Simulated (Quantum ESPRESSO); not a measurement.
## A series of single points on FeAs₂

System: FeAs₂ (Pnnm, 6 atoms in the cell).
Method: Kohn-Sham DFT of a periodic cell, LDA, GBRV 1.5 LDA, spin-polarised (Quantum ESPRESSO 7.5).

The 7 runs differ only in the geometry, by an even scaling of the cell at fixed fractional positions. The structure derives from an entry of the Crystallography Open Database.

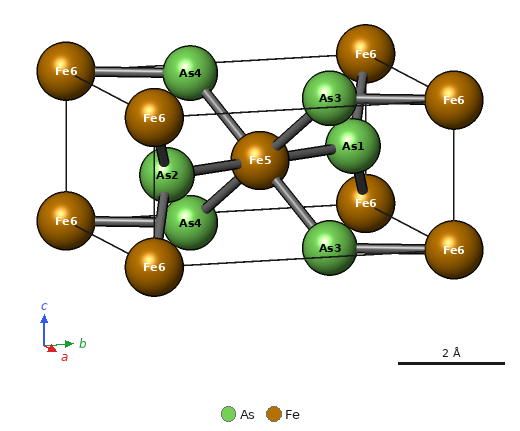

Figure 1. The structure of run 4 (ball-and-stick view of the cell of the calculation, seen slightly off an axis; atoms are numbered from 1 in the order of the input). An atom can appear more than once, as a periodic image.

## Input of run 4
```
&CONTROL
  calculation = 'scf'
  prefix = 'pwscf'
  outdir = './tmp'
  pseudo_dir = './pseudo'
  tstress = .true.
  disk_io = 'nowf'
/
&SYSTEM
  ibrav = 0
  nat = 6
  ntyp = 2
  ecutwfc = 56
  ecutrho = 448
  nbnd = 39
  occupations = 'smearing'
  smearing = 'fd'
  degauss = 0.00367493
  nspin = 2
  starting_magnetization(1) = 0
  starting_magnetization(2) = 0.1875
/
&ELECTRONS
  conv_thr = 1.2d-09
  electron_maxstep = 120
  mixing_beta = 0.3
/
ATOMIC_SPECIES
As    74.9216 as_lda_v1.uspp.F.UPF
Fe    55.8450 fe_lda_v1.5.uspp.F.UPF
CELL_PARAMETERS angstrom
   5.3012000000    0.0000000000    0.0000000000
   0.0000000000    5.9858000000    0.0000000000
   0.0000000000    0.0000000000    2.8822000000
ATOMIC_POSITIONS crystal
As     0.3237000000    0.8624000000    0.5000000000
As     0.6763000000    0.1376000000    0.5000000000
As     0.8237000000    0.6376000000    0.0000000000
As     0.1763000000    0.3624000000    0.0000000000
Fe     0.5000000000    0.5000000000    0.5000000000
Fe     0.0000000000    0.0000000000    0.0000000000
K_POINTS automatic
3 3 5 0 0 0
```

Command:
```bash
OMP_NUM_THREADS=1 mpirun -n 2 pw.x -nk 2 -in pw.in > pw.out
```

Lattice vectors (Å) and fractional positions of run 4:
```
   5.301200    0.000000    0.000000
   0.000000    5.985800    0.000000
   0.000000    0.000000    2.882200
As  0.323700  0.862400  0.500000
As  0.676300  0.137600  0.500000
As  0.823700  0.637600  0.000000
As  0.176300  0.362400  0.000000
Fe  0.500000  0.500000  0.500000
Fe  0.000000  0.000000  0.000000
```

Run 3 differs from it as follows:
```diff
-   5.3012000000    0.0000000000    0.0000000000
-   0.0000000000    5.9858000000    0.0000000000
-   0.0000000000    0.0000000000    2.8822000000
+   5.2656204045    0.0000000000    0.0000000000
+   0.0000000000    5.9456256352    0.0000000000
+   0.0000000000    0.0000000000    2.8628557930
```

## Results, with one run withheld

```tsv
run	volume per atom (Å³)	free energy per atom, from the lowest run given (meV)	pressure (GPa)	gap on the mesh (eV)
1	14.328	0.00	1.31	0.43
2	14.633	0.82	−2.28	0.41
3	14.938	?	?	?
4	15.243	21.07	−8.30	0.37
5	15.548	39.13	−10.79	0.36
6	15.853	61.68	−13.02	0.34
7	16.158	88.21	−14.97	0.33
```

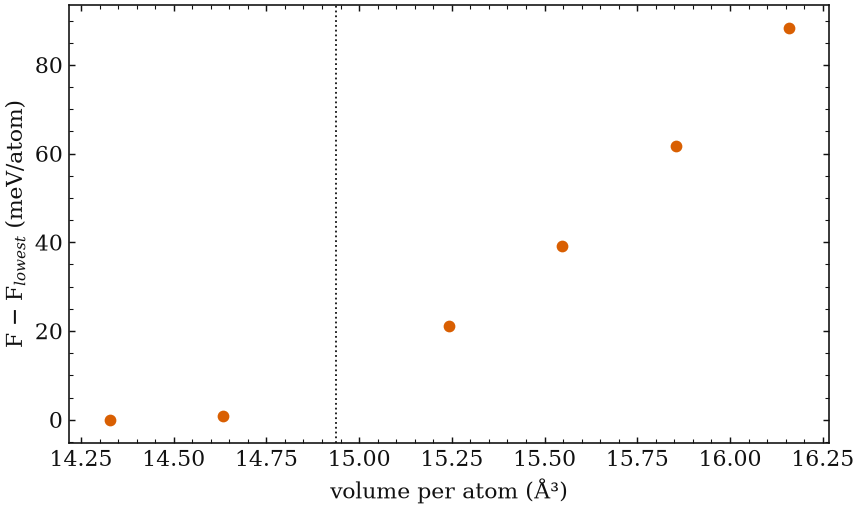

Figure 2. Free energy per atom of the runs given; the dotted line marks run 3.

Estimate the energy of run 3 from the others.

A cubic polynomial in V^(−2/3) (the Birch–Murnaghan form), fitted to the 6 runs given, misses them by under 0.01 meV per atom. With x = V^(−2/3) − 0.16246 Å⁻², it reads F = 22.552 − 7439.7 x + 5.9235e+05 x² + 1.2894e+06 x³ (meV per atom). At run 3 it gives 8.09 meV per atom, and the run itself gives 8.07. The slope of the fit gives a pressure −dF/dV of −5.38 GPa there, and the run prints −5.48 GPa. The two needn't agree exactly: the fit is approximate, and the printed stress is taken on a finite basis. The fit has its minimum at 14.443 Å³ per atom, where V d²F/dV² gives 173 GPa. Cell shape and fractional positions are held, so this is the stiffness under even scaling; the relaxed bulk modulus wasn't computed. The gap on the mesh goes, without turning, from 0.43 eV in run 1 to 0.33 eV in run 7; run 3 has 0.39 eV. These are gaps of this functional on this mesh, which can miss the band edges; they aren't the measured gap.

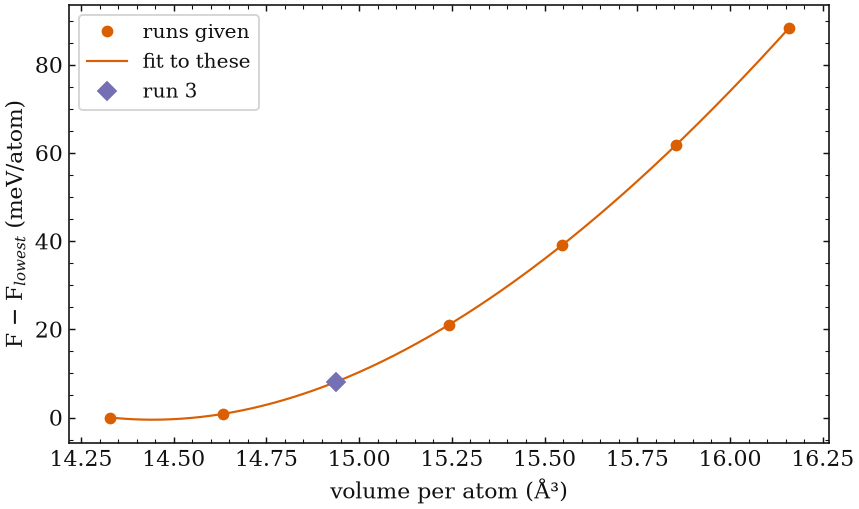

Figure 3. The fit and the withheld run.

## Some lines of the output (run 3)
```
[...]
     total energy              =    -660.00277505 Ry
     total energy              =    -660.00277653 Ry
     total energy              =    -660.00281948 Ry
     total energy              =    -660.00284755 Ry
     total energy              =    -660.00285082 Ry
     total energy              =    -660.00285294 Ry
     total energy              =    -660.00285351 Ry
     total energy              =    -660.00285373 Ry
     total energy              =    -660.00285379 Ry
     the Fermi energy is    11.7043 ev
!    total energy              =    -660.00285380 Ry
     The total energy is F=E-TS. E is the sum of the following terms:
     Computing stress (Cartesian axis) and pressure
          total   stress  (Ry/bohr**3)                   (kbar)     P=      -54.75
```

Cost: 7 timed runs behind this (LDA single point; inputs of 6 atoms) needed 96 s to 2.3 min of wall time each (median 2 min), on 2 MPI ranks of Intel Xeon Platinum 8259CL (Skylake/Cascade Lake). The hosts were shared, so the times are rough.
